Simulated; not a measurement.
**Tl (Im-3m): convergence test of the plane-wave cutoff in Python**

How high a cutoff does Tl (Im-3m) need? Aim: a convergence test of the plane-wave cutoff, for Tl (Im-3m), run from a script.

This is Tl in the bcc structure; at room conditions it is hcp.

Computed with an electronic-structure code, driven from Python. Level of theory: DFT PBEsol, plane waves, PAW.

### Step 1. The structure

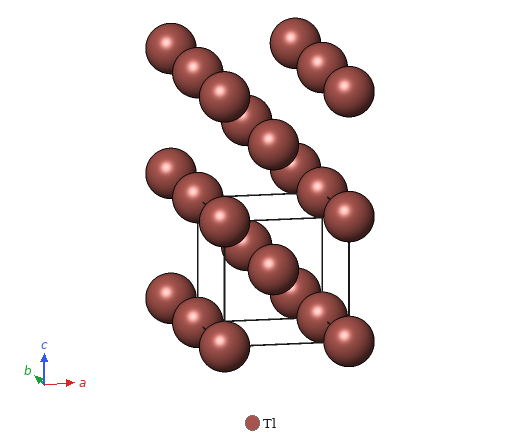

The structure that the script starts from, seen slightly off an axis (thallium brown). 1×2×2 cells are drawn. The cell is the conventional one. Atoms on cell faces are repeated.

The script holds or builds the structure itself.

### Step 2. The code

Contents of run_ecut.py:

```python
import dft as az
from ase import Atoms
import matplotlib.pyplot as plt

atoms = Atoms(
    ['Tl'],
    scaled_positions=[
        (0.0, 0.0, 0.0),
    ],
    cell=[
        (-1.941, 1.941, 1.941),
        (1.941, -1.941, 1.941),
        (1.941, 1.941, -1.941),
    ],
    pbc=True,
)
structure = az.Crystal.from_ase(atoms)

calculation = (
    structure.calculation()
    .kpoints(spacing=0.26)
    .functional('PBEsol')
    .occupations(az.OccupationsMethod.FERMI_DIRAC, width=50 * az.meV)
    .stress()
)

rows = []
for value in [300, 375, 450, 525]:
    r = calculation.basis(value).run(threads=1).report
    rows.append((value, r['free_energy_ev'] / len(r['lattice']['sites']), r['n_iterations'], sum(r['stress_gpa'][i][i] for i in range(3)) / 3, r['n_pw']))

print(' cutoff (eV)   F/atom (eV)    iterations       P (GPa)   plane waves')
for row in rows:
    print(f'{str(row[0]):>12s}  {row[1]:12.5f}  {row[2]:12d}  {row[3]:12.3f}  {row[4]:12d}')

for row in rows[:-1]:
    shift = 1000 * (row[1] - rows[-1][1])
    print(f'{row[0]}: {shift:+.2f} meV/atom' + ('  (within 5 meV)' if abs(shift) < 5 else ''))
plt.figure(figsize=(4.5, 3))
plt.plot([str(row[0]) for row in rows], [1000 * (row[1] - rows[-1][1]) for row in rows], 'o-')
plt.xlabel('cutoff (eV)')
plt.ylabel('F - F(last) (meV/atom)')
plt.tight_layout()
plt.savefig('ecut.png', dpi=100)
```

### Step 3. The input behind the calls

The package turns the script's settings into the engine's input (first run):

```yaml
crystal:
  lattice:
    - [-1.941, 1.941, 1.941]
    - [1.941, -1.941, 1.941]
    - [1.941, 1.941, -1.941]
  atoms:
    - { symbol: Tl, position: [0.0, 0.0, 0.0] }
basis:
  ecutwfc: 300.0
kpoints:
  mp_grid:
    kspacing: 0.26
hamiltonian:
  xc: pbesol
scf:
  occupations:
    method: fermi_dirac
    width: 0.05
output:
  stress: true
```

### Step 4. Launch

Launch:

```
python run_ecut.py
```

Output:

```text
DeckWarning: basis.ecutwfc = 300 eV is below the records' recommended 420 eV, and the density's cutoff is lower with it unless basis.ecutrho_ratio is high enough to keep the records' density cutoff: compare with a run at a higher cutoff
DeckWarning: basis.ecutwfc = 375 eV is below the records' recommended 420 eV, and the density's cutoff is lower with it unless basis.ecutrho_ratio is high enough to keep the records' density cutoff: compare with a run at a higher cutoff
 cutoff (eV)   F/atom (eV)    iterations       P (GPa)   plane waves
         300  -11295.62322             6        -0.861           369
         375  -11295.67870             6        -0.920           459
         450  -11295.68032             6        -0.927           627
         525  -11295.68072             6        -0.928           791
300: +57.50 meV/atom
375: +2.02 meV/atom  (within 5 meV)
450: +0.40 meV/atom  (within 5 meV)
```

(Warnings from the package without file and line.)

It took 2.1 s on 1 thread of AMD EPYC 9R45 (Zen 5), shared host; peak memory 0.42 GiB.

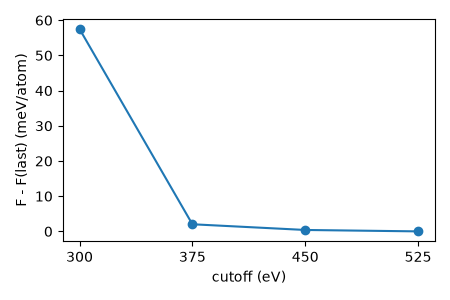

ecut.png, as the script drew it.

### Step 5. What changed from run to run

The engine's inputs for the other runs:

Run 2, against run 1:

```diff
@@ -9 +9 @@
-  ecutwfc: 300.0
+  ecutwfc: 375.0
```

Run 3, against run 1:

```diff
@@ -9 +9 @@
-  ecutwfc: 300.0
+  ecutwfc: 450.0
```

Run 4, against run 1:

```diff
@@ -9 +9 @@
-  ecutwfc: 300.0
+  ecutwfc: 525.0
```

### Step 6. What each run gave

The 4 runs, in the order started:

| run | cutoff (eV) | energy from run 4 (meV/atom) | pressure (GPa) | SCF cycles | CPU time (s) |
| --- | --- | --- | --- | --- | --- |
| 1 | 300 | 57.50 | -0.86 | 6 | 0.23 |
| 2 | 375 | 2.02 | -0.92 | 6 | 0.24 |
| 3 | 450 | 0.40 | -0.93 | 6 | 0.27 |
| 4 | 525 | 0.00 | -0.93 | 6 | 0.32 |

Energies are free energies F = E - TS of the smeared occupations. 

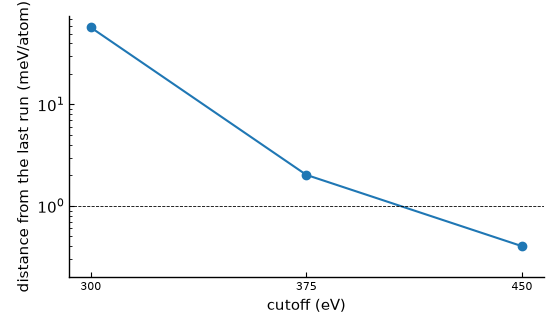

How far each run lies from the last one; the dashed line marks 1 meV/atom.

### Step 7. Summary of results

```
                              quantity           value
                         runs compared               4
       last run but one, from the last  +0.40 meV/atom
within 5 meV/atom of the last run from             375
```

**Reading.** Run 1 has a cutoff far under the recommended one, so what rests on it isn't a property of the system. From 375 eV on it stays within 5 meV an atom of the value at 525 eV; the first row (300 eV) is off by 57.5 meV and the last but one by 0.40 meV. The energy falls steadily, as expected when plane waves are added. The pressure moves from -0.86 to -0.93 GPa (the program's stress holds a Pulay correction, so it settles early). Notes:
- The mesh is modest for a metal, so energies can be off by several to tens of meV an atom and pressures by half a GPa or more; differences at equal mesh fare better.
- Spin-orbit coupling, which matters for elements this heavy, is left out.
- This isn't the structure that Tl takes at ambient conditions.
- Shifts are counted from the last row, which is itself no proven limit.
